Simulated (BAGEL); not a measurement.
**C2H2O (ethenone): HF/aug-cc-pVDZ (density fitting with qzvpp-jkfit)**

Aim: the electronic atomisation energy of C2H2O (ethenone) at HF/aug-cc-pVDZ (density fitting with qzvpp-jkfit), from 4 runs. 

Program for the calculation: BAGEL 1.2.2.

10 further runs of the same task are left out: 1 that didn't finish, 9 set aside as unsound or not needed.

**What was measured.**

From NIST CCCBDB, for the gas: dipole moment 1.42 D.

The runs below are set against these values where they give the same quantity.

**1. The molecule**

The species is C2H2O (5 atoms), meant as a singlet with charge 0. SMILES: `C=C=O`. Geometry: relaxed at PBE0-D4/def2-TZVP.

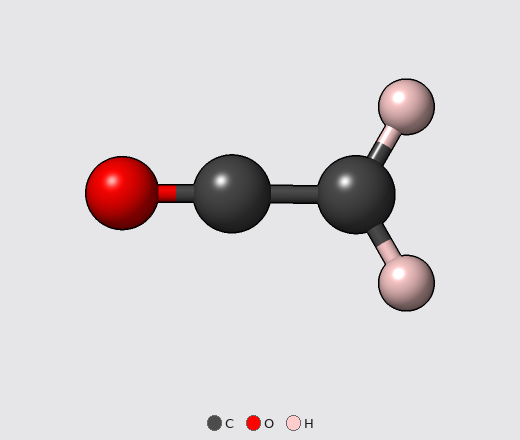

Viewed from a chosen angle; carbon dark grey, oxygen red, hydrogen pink.

**2. A single-point energy at HF/aug-cc-pVDZ (density fitting with qzvpp-jkfit)**

Contents of job.json:

```json
{ "bagel": [

{
  "title": "molecule",
  "basis": "aug-cc-pvdz.json",
  "df_basis": "qzvpp-jkfit",
  "angstrom": true,
  "geometry": [
    { "atom": "C", "xyz": [   -0.361800,    0.279000,   -0.270700 ] },
    { "atom": "C", "xyz": [    0.535300,   -0.429800,    0.362500 ] },
    { "atom": "O", "xyz": [    1.329000,   -1.057000,    0.922700 ] },
    { "atom": "H", "xyz": [   -1.204100,   -0.217300,   -0.729100 ] },
    { "atom": "H", "xyz": [   -0.248500,    1.351400,   -0.326800 ] }
  ]
},
{ "title": "hf" },
{ "title": "print", "file": "orbitals.molden", "orbitals": true }

]}
```

The basis set aug-cc-pVDZ is read from a file made from the Basis Set Exchange's data (not shown).

Started as:

```
$ BAGEL_NUM_THREADS=1 BAGEL job.json > job.out
```

Log:

```text
* using 1 threads per process

  ===============================================================
  ===============================================================

  *** Geometry ***

  { "atom" : "C", "xyz" : [     -0.683703,      0.527234,     -0.511549 ] },
  { "atom" : "C", "xyz" : [      1.011570,     -0.812204,      0.685026 ] },
  { "atom" : "O", "xyz" : [      2.511446,     -1.997441,      1.743650 ] },
  { "atom" : "H", "xyz" : [     -2.275419,     -0.410637,     -1.377799 ] },
  { "atom" : "H", "xyz" : [     -0.469597,      2.553776,     -0.617562 ] },

  Number of auxiliary basis functions:      263

  Since a DF basis is specified, we compute 2- and 3-index integrals:
    o Being stored without compression. Storage requirement is 0.016 GB

  Number of basis functions:       87
  Number of electrons      :       22

    * METHOD: MOLECULE                             0.22

  *** RHF ***

  === Nuclear Repulsion ===
    58.7894940116

      * DIIS with orbital gradients will be used.

  === RHF iteration (aug-cc-pvdz.json) ===
      0       -151.59776000          0.01627519           0.02
      1       -151.70842967          0.01005756           0.03
      2       -151.74561890          0.00255651           0.03
      3       -151.74792006          0.00110764           0.03
      4       -151.74854247          0.00032858           0.03
      5       -151.74860615          0.00014054           0.05
      6       -151.74862886          0.00007564           0.04
      7       -151.74863417          0.00001273           0.05
      8       -151.74863433          0.00000472           0.04
      9       -151.74863435          0.00000192           0.05
     10       -151.74863435          0.00000056           0.04
     11       -151.74863435          0.00000022           0.04
     12       -151.74863435          0.00000006           0.05
     13       -151.74863435          0.00000003           0.04
     14       -151.74863435          0.00000001           0.04
    * SCF iteration converged.

    * Permanent dipole moment:
           (    0.477165,    -0.377068,     0.336765) a.u.

    * METHOD: HF                                   0.74

    * METHOD: PRINT                                0.02

  ===============================================================
```

Run time: 1.3 s. Hardware: 1 thread of Intel Xeon Platinum 8259CL at 2.50GHz (Skylake/Cascade Lake), shared host.

**3. The C atom at the same level**

Contents of calc.json:

```json
{ "bagel": [

{
  "title": "molecule",
  "basis": "aug-cc-pvdz.json",
  "df_basis": "qzvpp-jkfit",
  "angstrom": true,
  "geometry": [
    { "atom": "C", "xyz": [    0.000000,    0.000000,    0.000000 ] }
  ]
},
{
  "title": "uhf",
  "nopen": 2
},
{
  "title": "print",
  "file": "orbitals.molden",
  "orbitals": true
}

]}
```

The basis set aug-cc-pVDZ is read from a file made from the Basis Set Exchange's data (not shown).

Run the same way, it converges to -37.68776 Eh (log not shown).

**4. The H atom at the same level**

Contents of job.json:

```json
{ "bagel" : [

{
  "title" : "molecule",
  "basis" : "aug-cc-pvdz.json",
  "df_basis" : "qzvpp-jkfit",
  "angstrom" : true,
  "geometry" : [
    { "atom" : "H", "xyz" : [    0.000000,    0.000000,    0.000000 ] }
  ]
},
{
  "title" : "uhf",
  "nopen" : 1
},
{
  "title" : "print",
  "file" : "orbitals.molden",
  "orbitals" : true
}

]}
```

The basis set aug-cc-pVDZ is read from a file made from the Basis Set Exchange's data (not shown).

Started as:

```
$ BAGEL_NUM_THREADS=1 BAGEL job.json > job.out
```

Log:

```text
* using 1 threads per process

  ===============================================================
  ===============================================================

  *** Geometry ***

  { "atom" : "H", "xyz" : [      0.000000,      0.000000,      0.000000 ] },

  Number of auxiliary basis functions:       18

  Since a DF basis is specified, we compute 2- and 3-index integrals:
    o Being stored without compression. Storage requirement is 0.000 GB

  Number of basis functions:        9
  Number of electrons      :        1

    * METHOD: MOLECULE                             0.01

  *** Open-shell HF ***

  === Nuclear Repulsion ===
     0.0000000000

      * DIIS with orbital gradients will be used.

  === UHF iteration (aug-cc-pvdz.json) ===
      0         -0.48197438          0.02603474           0.00
      1         -0.49677854          0.01007959           0.00
      2         -0.49895402          0.00385091           0.00
      3         -0.49933404          0.00005698           0.00
      4         -0.49933431          0.00000443           0.00
      5         -0.49933432          0.00000000           0.00
    * SCF iteration converged.

    * S^2 (UHF) is 0.7500

    * Permanent dipole moment:
           (    0.000000,     0.000000,     0.000000) a.u.

    * METHOD: UHF                                  0.01

    * METHOD: PRINT                                0.00

  ===============================================================
```

Run time: 0.3 s. Hardware: 1 thread of Intel Xeon Platinum 8259CL at 2.50GHz (Skylake/Cascade Lake), shared host.

**5. The O atom, same level**

Contents of job.json:

```json
{ "bagel" : [

{
  "title" : "molecule",
  "basis" : "aug-cc-pvdz.json",
  "df_basis" : "qzvpp-jkfit",
  "angstrom" : "true",
  "geometry" : [
    { "atom" : "O", "xyz" : [    0.000000,    0.000000,    0.000000 ] }
  ]
},
{
  "title" : "uhf",
  "nopen" : 2
},
{
  "title" : "print",
  "file" : "orbitals.molden",
  "orbitals" : "true"
}

]}
```

The basis set aug-cc-pVDZ is read from a file made from the Basis Set Exchange's data (not shown).

Started as:

```
$ BAGEL_NUM_THREADS=1 BAGEL job.json > job.out
```

Log:

```text
* using 1 threads per process

  ===============================================================
  ===============================================================

  *** Geometry ***

  { "atom" : "O", "xyz" : [      0.000000,      0.000000,      0.000000 ] },

  Number of auxiliary basis functions:       77

  Since a DF basis is specified, we compute 2- and 3-index integrals:
    o Being stored without compression. Storage requirement is 0.000 GB

  Number of basis functions:       23
  Number of electrons      :        8

    * METHOD: MOLECULE                             0.03

  *** Open-shell HF ***

  === Nuclear Repulsion ===
     0.0000000000

      * DIIS with orbital gradients will be used.

  === UHF iteration (aug-cc-pvdz.json) ===
      0        -74.77975660          0.01374864           0.00
      1        -74.79440293          0.00433096           0.00
      2        -74.79615323          0.00159765           0.00
      3        -74.79655060          0.00032610           0.00
      4        -74.79658566          0.00005188           0.00
      5        -74.79658750          0.00000579           0.00
      6        -74.79658783          0.00000190           0.00
      7        -74.79658787          0.00000080           0.00
      8        -74.79658788          0.00000008           0.00
      9        -74.79658788          0.00000001           0.00
    * SCF iteration converged.

    * S^2 (UHF) is 2.0084

    * Permanent dipole moment:
           (   -0.000000,    -0.000000,     0.000000) a.u.

    * METHOD: UHF                                  0.05

    * METHOD: PRINT                                0.00

  ===============================================================
```

Run time: 0.4 s. Hardware: 1 thread of Intel Xeon Platinum 8259CL at 2.50GHz (Skylake/Cascade Lake), shared host.

**6. Results**

At HF/aug-cc-pVDZ (density fitting with qzvpp-jkfit):

| quantity | value |
| --- | --- |
| molecule: total energy | -151.74863 Eh |
| molecule: dipole moment | 1.77 D |
| molecule: HOMO energy | -9.98 eV |
| molecule: LUMO energy | 0.93 eV |
| molecule: HOMO–LUMO gap | 10.91 eV |
| C atom: total energy | -37.68776 Eh |
| C atom: dipole moment | 0.00 D |
| C atom: ⟨S²⟩ | 2.010 |
| H atom: total energy | -0.49933 Eh |
| H atom: dipole moment | 0.00 D |
| H atom: ⟨S²⟩ | 0.750 |
| O atom: total energy | -74.79659 Eh |
| O atom: dipole moment | 0.00 D |
| O atom: ⟨S²⟩ | 2.008 |
| electronic atomisation energy | 15.724 eV |

What this shows: Taking the molecule apart into free atoms costs 15.72 eV (363 kcal/mol), before zero-point energy and without spin-orbit coupling. Hartree–Fock lacks the correlation of the bonding pairs, which as a rule makes this value much too low; in minimal bases other errors can mask that. At HF/aug-cc-pVDZ: The measured dipole moment is 1.42 D (NIST CCCBDB); the computed value is 0.35 D (24 %) too high.
